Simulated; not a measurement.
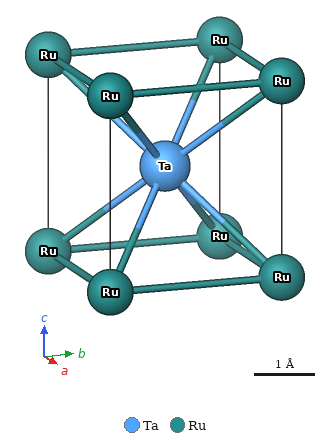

*The structure as given in the input (ball-and-stick view of the cell of the calculation, seen slightly off an axis).*

## Run report: TaRu, geometry relaxation (part 1 of 2)

System: TaRu (P4/mmm, 2 atoms in the cell).
Method: DFT PBE, scalar-relativistic, plane waves, PAW, no spin polarisation.

The structure derives from an entry of the Crystallography Open Database.

**What the program printed**
```
Engine: dft, x86_64-unknown-linux-gnu
Pseudopotentials: kind: paw
Pseudopotential: Ta, paw, valence charge 13, recommended cutoff 420 eV (normal), Ta.paw
Pseudopotential: Ru, paw, valence charge 16, recommended cutoff 420 eV (normal), Ru.paw
Functional definition: PBE
  parameter kappa = 0.804
  parameter beta = 0.06672455060314922
  exchange = pbe_x(kappa = kappa, mu = beta*pi^2/3)
  correlation = pbe_c(beta = beta)
Crystal: 2 atoms, lattice volume = 31.904 Å³
Basis set: ecut = 420 eV, 643 PW (Γ), exchange–correlation on 48×48×48 points (8 copies of the dense FFT grid, shifted against one another)
Bands: 19, of which v1, the nominal top of the filled ones, is band 15 counted from 1 (14 counted from 0)
Symmetry: 16 space group operations
Space group: P4/mmm (ITA 123), of the structure as read, at distance tolerance 3.2e-5 Å
k-points: 168 of 1440
Non-local potential: Ta, projectors of the file, l = 0: 3, l = 1: 2, l = 2: 2, l = 3: 1
Non-local potential: Ru, projectors of the file, l = 0: 3, l = 1: 2, l = 2: 2, l = 3: 1
PAW form: soft (Blöchl's): semilocal exchange-correlation on the pseudo side does not see the compensation charge
PAW one-centre angular grid: Ta, 590 points (default); XC on 64 Gauss nodes
PAW one-centre angular grid: Ru, 590 points (default); XC on 64 Gauss nodes
Initial density: superposition of atomic densities (neutral atoms: chi_scale 0, normalization atom), corrected by the library's trained network
Initial wavefunctions: pseudopotential atomic-orbital guess
Functional: x = pbe(κ = 0.804, μ = 0.2195149727645171), c = pbe(β = 0.06672455060314922)
SCF iter   1: F=—  HF=-15811.552317 eV  |F-HF|=—  |Δ(HF+E_count)|=         —  Δρ=5.31e-3  dr2=1.03e-2  ethr=1.77e-3  ⟨swp⟩=5.5  Hψ=13684  notcnv=0
preconditioner: auto → none  [metal: Δε(μ)=0.010 eV  Ē_g=5.513 eV  σ=0.050 eV  W_gap=0.12  n_scr=6 (ndim 8)  ℏωp=23.7 eV  f_vac=0.000  D(μ)=2.12/eV (n_scr^D=26)  sad-step TF]
SCF iter   2: F=—  HF=-15811.552943 eV  |F-HF|=—  |Δ(HF+E_count)|=   6.26e-4  Δρ=3.67e-3  dr2=6.61e-3  ethr=3.55e-5  ⟨swp⟩=2.2  Hψ=6229  notcnv=0
SCF iter   3: F=—  HF=-15811.552170 eV  |F-HF|=—  |Δ(HF+E_count)|=   7.73e-4  Δρ=7.46e-4  dr2=8.95e-5  ethr=2.28e-5  ⟨swp⟩=1.5  Hψ=3237  notcnv=0
SCF iter   4: F=—  HF=-15811.552171 eV  |F-HF|=—  |Δ(HF+E_count)|=   9.26e-7  Δρ=3.68e-4  dr2=4.95e-5  ethr=3.08e-7  ⟨swp⟩=2.0  Hψ=5576  notcnv=0
SCF iter   5: F=—  HF=-15811.552164 eV  |F-HF|=—  |Δ(HF+E_count)|=   7.28e-6  Δρ=4.15e-5  dr2=1.76e-7  ethr=1.71e-7  ⟨swp⟩=2.5  Hψ=4653  notcnv=0
SCF iter   6: F=-15811.552164 eV  HF=-15811.552164 eV  |F-HF|=9.65e-9  |Δ(HF+E_count)|=   6.06e-8  Δρ=7.56e-6  dr2=1.62e-8  ethr=3.45e-10  ⟨swp⟩=5.5  Hψ=12579  notcnv=0
the search or the solves at the SCF's close seem to have found levels that the self-consistency loop had missed (the run counts 1). By its estimate they hold under 1e-12 electrons; where the run keeps them, the occupations were computed again with them
SCF 1 converged in 6 iterations: F = -15811.552164 eV  dr2 = 1.62e-8
  greatest PAW one-centre occupation: 0.999 electrons in one spin orbital (limit 2), on the Ta atom at site 0 (counted from 0), in its partial waves of l = 0
relax step   1: F+E_penalty+E_count = -15811.55216362 eV  Δ(F+E_penalty+E_count) = +0.000e0 eV  max|allowed force component| = 1.578e-29 eV/Å  Δτ_max = 0.0000 Å  P = +0.580 GPa  Ω = 31.904 Å³  (6 SCF iters, dr2 threshold 1.00e-7 eV, accepted)
Crystal: 2 atoms, lattice volume = 32.122 Å³
Initial density: handed on by an earlier stage of this run
Initial wavefunctions: those handed on with the density
iter 1 solved again at ethr=1.48e-5 eV; its pass at ethr=3.10e-3 eV (dr2=4.30e-3 eV) is discarded
SCF iter   1: F=—  HF=-15811.552295 eV  |F-HF|=—  |Δ(HF+E_count)|=         —  Δρ=3.14e-3  dr2=4.84e-3  ethr=1.48e-5  ⟨swp⟩=2.0  Hψ=17137  notcnv=0
preconditioner: auto → none  [metal: Δε(μ)=0.003 eV  Ē_g=5.454 eV  σ=0.050 eV  W_gap=0.04  n_scr=6 (ndim 8)  ℏωp=23.6 eV  f_vac=0.000  D(μ)=2.42/eV (n_scr^D=28)]
SCF iter   2: F=—  HF=-15811.551860 eV  |F-HF|=—  |Δ(HF+E_count)|=   4.35e-4  Δρ=1.22e-3  dr2=6.87e-4  ethr=1.48e-5  ⟨swp⟩=1.0  Hψ=3193  notcnv=0
SCF iter   3: F=—  HF=-15811.551777 eV  |F-HF|=—  |Δ(HF+E_count)|=   8.36e-5  Δρ=3.21e-4  dr2=4.57e-5  ethr=2.37e-6  ⟨swp⟩=1.2  Hψ=3223  notcnv=0
SCF iter   4: F=—  HF=-15811.551800 eV  |F-HF|=—  |Δ(HF+E_count)|=   2.37e-5  Δρ=6.21e-5  dr2=5.40e-7  ethr=1.57e-7  ⟨swp⟩=2.3  Hψ=4071  notcnv=0
iter 5 did not close the SCF: its close was put off for the readings that it lacked (scf_convergence_deferred on its scf_iter line)
SCF iter   5: F=-15811.551800 eV  HF=-15811.551800 eV  |F-HF|=1.44e-8  |Δ(HF+E_count)|=   4.23e-8  Δρ=1.15e-5  dr2=2.47e-8  ethr=1.86e-9  ⟨swp⟩=2.0  Hψ=5607  notcnv=0
SCF iter   6: F=-15811.551800 eV  HF=-15811.551800 eV  |F-HF|=3.66e-10  |Δ(HF+E_count)|=   6.12e-9  Δρ=2.15e-6  dr2=8.95e-10  ethr=8.52e-11  ⟨swp⟩=2.0  Hψ=11141  notcnv=0
SCF 2 converged in 6 iterations: F = -15811.551800 eV  dr2 = 8.95e-10
relax step   2: F+E_penalty+E_count = -15811.55180032 eV  Δ(F+E_penalty+E_count) = +3.633e-4 eV  max|allowed force component| = 2.209e-29 eV/Å  Δτ_max = 0.0000 Å  P = -0.975 GPa  Ω = 32.122 Å³  energy of the carried Pulay correction = -8.145e-5 eV  (6 SCF iters, dr2 threshold 2.00e-7 eV, rejected (line search))
Crystal: 2 atoms, lattice volume = 31.979 Å³
iter 1 solved again at ethr=6.55e-6 eV; its pass at ethr=3.10e-3 eV (dr2=1.90e-3 eV) is discarded
SCF iter   1: F=—  HF=-15811.553049 eV  |F-HF|=—  |Δ(HF+E_count)|=         —  Δρ=1.85e-3  dr2=1.76e-3  ethr=6.55e-6  ⟨swp⟩=2.1  Hψ=17143  notcnv=0
preconditioner: auto → none  [metal: Δε(μ)=0.006 eV  Ē_g=5.472 eV  σ=0.050 eV  W_gap=0.07  n_scr=6 (ndim 8)  ℏωp=23.7 eV  f_vac=0.000  D(μ)=2.50/eV (n_scr^D=28)]
SCF iter   2: F=—  HF=-15811.552889 eV  |F-HF|=—  |Δ(HF+E_count)|=   1.60e-4  Δρ=7.09e-4  dr2=2.54e-4  ethr=6.07e-6  ⟨swp⟩=1.0  Hψ=3192  notcnv=0
SCF iter   3: F=—  HF=-15811.552856 eV  |F-HF|=—  |Δ(HF+E_count)|=   3.32e-5  Δρ=2.02e-4  dr2=1.97e-5  ethr=8.75e-7  ⟨swp⟩=1.2  Hψ=3245  notcnv=0
SCF iter   4: F=—  HF=-15811.552883 eV  |F-HF|=—  |Δ(HF+E_count)|=   2.69e-5  Δρ=3.78e-5  dr2=2.41e-7  ethr=6.80e-8  ⟨swp⟩=2.0  Hψ=3853  notcnv=0
SCF iter   5: F=—  HF=-15811.552882 eV  |F-HF|=—  |Δ(HF+E_count)|=   7.65e-8  Δρ=8.77e-6  dr2=1.47e-8  ethr=8.30e-10  ⟨swp⟩=2.1  Hψ=5622  notcnv=0
SCF iter   6: F=—  HF=-15811.552882 eV  |F-HF|=—  |Δ(HF+E_count)|=   3.75e-9  Δρ=1.72e-6  dr2=6.43e-10  ethr=5.08e-11  ⟨swp⟩=3.0  Hψ=5701  notcnv=0
SCF iter   7: F=—  HF=-15811.552882 eV  |F-HF|=—  |Δ(HF+E_count)|=  1.11e-10  Δρ=4.02e-7  dr2=2.48e-11  ethr=2.22e-12  ⟨swp⟩=2.2  Hψ=4507  notcnv=0
SCF iter   8: F=-15811.552882 eV  HF=-15811.552882 eV  |F-HF|=7.28e-12  |Δ(HF+E_count)|=  5.46e-12  Δρ=7.60e-8  dr2=1.91e-12  ethr=1.00e-12  ⟨swp⟩=5.6  Hψ=12562  notcnv=0
SCF 3 converged in 8 iterations: F = -15811.552882 eV  dr2 = 1.91e-12
relax step   3: F+E_penalty+E_count = -15811.55288249 eV  Δ(F+E_penalty+E_count) = -7.189e-4 eV  max|allowed force component| = 1.251e-28 eV/Å  Δτ_max = 0.0000 Å  P = +0.052 GPa  Ω = 31.979 Å³  energy of the carried Pulay correction = -2.586e-5 eV  (8 SCF iters, accepted)
Crystal: 2 atoms, lattice volume = 31.989 Å³
iter 1 solved again at ethr=1.20e-8 eV; its pass at ethr=3.10e-3 eV (dr2=3.49e-6 eV) is discarded
SCF iter   1: F=—  HF=-15811.552852 eV  |F-HF|=—  |Δ(HF+E_count)|=         —  Δρ=9.40e-5  dr2=2.83e-6  ethr=1.20e-8  ⟨swp⟩=2.0  Hψ=16564  notcnv=0
preconditioner: auto → none  [metal: Δε(μ)=0.002 eV  Ē_g=5.476 eV  σ=0.050 eV  W_gap=0.03  n_scr=6 (ndim 8)  ℏωp=23.7 eV  f_vac=0.000  D(μ)=2.39/eV (n_scr^D=26)]
SCF iter   2: F=—  HF=-15811.552882 eV  |F-HF|=—  |Δ(HF+E_count)|=   2.97e-5  Δρ=4.00e-5  dr2=3.96e-7  ethr=9.74e-9  ⟨swp⟩=1.0  Hψ=3197  notcnv=0
SCF iter   3: F=—  HF=-15811.552882 eV  |F-HF|=—  |Δ(HF+E_count)|=   2.62e-8  Δρ=1.08e-5  dr2=3.96e-8  ethr=1.36e-9  ⟨swp⟩=1.3  Hψ=3433  notcnv=0
iter 4 did not close the SCF: its close was put off for the readings that it lacked (scf_convergence_deferred on its scf_iter line)
SCF iter   4: F=-15811.552882 eV  HF=-15811.552882 eV  |F-HF|=1.49e-10  |Δ(HF+E_count)|=   5.69e-9  Δρ=1.39e-6  dr2=3.31e-10  ethr=1.36e-10  ⟨swp⟩=2.3  Hψ=4873  notcnv=0
iter 5 did not close the SCF: its close was put off for the readings that it lacked (scf_convergence_deferred on its scf_iter line)
SCF iter   5: F=-15811.552882 eV  HF=-15811.552882 eV  |F-HF|=1.09e-11  |Δ(HF+E_count)|=  9.64e-11  Δρ=4.40e-7  dr2=2.77e-11  ethr=1.14e-12  ⟨swp⟩=2.1  Hψ=5188  notcnv=0
SCF iter   6: F=-15811.552882 eV  HF=-15811.552882 eV  |F-HF|=3.64e-12  |Δ(HF+E_count)|=  1.82e-12  Δρ=4.94e-8  dr2=6.00e-13  ethr=1.00e-12  ⟨swp⟩=1.1  Hψ=7070  notcnv=0
SCF 4 converged in 6 iterations: F = -15811.552882 eV  dr2 = 6.00e-13
relax step   4: F+E_penalty+E_count = -15811.55288193 eV  Δ(F+E_penalty+E_count) = +5.653e-7 eV  max|allowed force component| = 1.233e-28 eV/Å  Δτ_max = 0.0000 Å  P = -0.036 GPa  Ω = 31.989 Å³  energy of the carried Pulay correction = -3.085e-5 eV  (6 SCF iters, dr2 threshold 1.87e-8 eV, accepted)
Crystal: 2 atoms, lattice volume = 31.985 Å³
iter 1 solved again at ethr=2.82e-9 eV; its pass at ethr=3.10e-3 eV (dr2=8.17e-7 eV) is discarded
SCF iter   1: F=—  HF=-15811.552855 eV  |F-HF|=—  |Δ(HF+E_count)|=         —  Δρ=3.78e-5  dr2=8.13e-7  ethr=2.82e-9  ⟨swp⟩=2.0  Hψ=16561  notcnv=0
preconditioner: auto → none  [metal: Δε(μ)=0.003 eV  Ē_g=5.477 eV  σ=0.050 eV  W_gap=0.04  n_scr=6 (ndim 8)  ℏωp=23.7 eV  f_vac=0.000  D(μ)=2.39/eV (n_scr^D=28)]
SCF iter   2: F=—  HF=-15811.552885 eV  |F-HF|=—  |Δ(HF+E_count)|=   2.99e-5  Δρ=1.35e-5  dr2=1.11e-7  ethr=2.80e-9  ⟨swp⟩=1.0  Hψ=3195  notcnv=0
SCF iter   3: F=—  HF=-15811.552884 eV  |F-HF|=—  |Δ(HF+E_count)|=   1.46e-8  Δρ=4.58e-6  dr2=9.68e-9  ethr=3.82e-10  ⟨swp⟩=1.1  Hψ=3207  notcnv=0
iter 4 did not close the SCF: its close was put off for the readings that it lacked (scf_convergence_deferred on its scf_iter line)
SCF iter   4: F=-15811.552884 eV  HF=-15811.552884 eV  |F-HF|=4.37e-11  |Δ(HF+E_count)|=   1.25e-9  Δρ=9.25e-7  dr2=1.45e-10  ethr=3.34e-11  ⟨swp⟩=2.4  Hψ=4555  notcnv=0
iter 5 did not close the SCF: its close was put off for the readings that it lacked (scf_convergence_deferred on its scf_iter line)
SCF iter   5: F=-15811.552884 eV  HF=-15811.552884 eV  |F-HF|=3.64e-12  |Δ(HF+E_count)|=  1.46e-11  Δρ=1.91e-7  dr2=7.45e-12  ethr=1.00e-12  ⟨swp⟩=2.2  Hψ=5387  notcnv=0
SCF iter   6: F=-15811.552884 eV  HF=-15811.552884 eV  |F-HF|=1.82e-12  |Δ(HF+E_count)|=  1.82e-12  Δρ=3.50e-8  dr2=2.53e-13  ethr=1.00e-12  ⟨swp⟩=1.2  Hψ=7111  notcnv=0
SCF 5 converged in 6 iterations: F = -15811.552884 eV  dr2 = 2.53e-13
relax step   5: F+E_penalty+E_count = -15811.55288449 eV  Δ(F+E_penalty+E_count) = -2.558e-6 eV  max|allowed force component| = 2.603e-29 eV/Å  Δτ_max = 0.0000 Å  P = -0.000 GPa  Ω = 31.985 Å³  energy of the carried Pulay correction = -2.887e-5 eV  (6 SCF iters, dr2 threshold 4.24e-9 eV, accepted)
Initial wavefunctions: pseudopotential atomic-orbital guess (no wavefunctions were taken with the density)
iter 1 solved again at ethr=3.48e-8 eV; its pass at ethr=3.10e-3 eV (dr2=1.01e-5 eV) is discarded
```

Timing: the PBE cell relaxation behind this (2 atoms in its input) took 6.7 s (wall time) on 8 threads of AMD EPYC 7R43 (Zen 3), with a peak memory of 0.5 GiB. Launch command: `dft run input.yaml --threads 8 --pin off --max-ram 15360MiB --backend cpu --events-out ev --progress --plain --runs-dir out`. The host was shared, and the program was a development build.
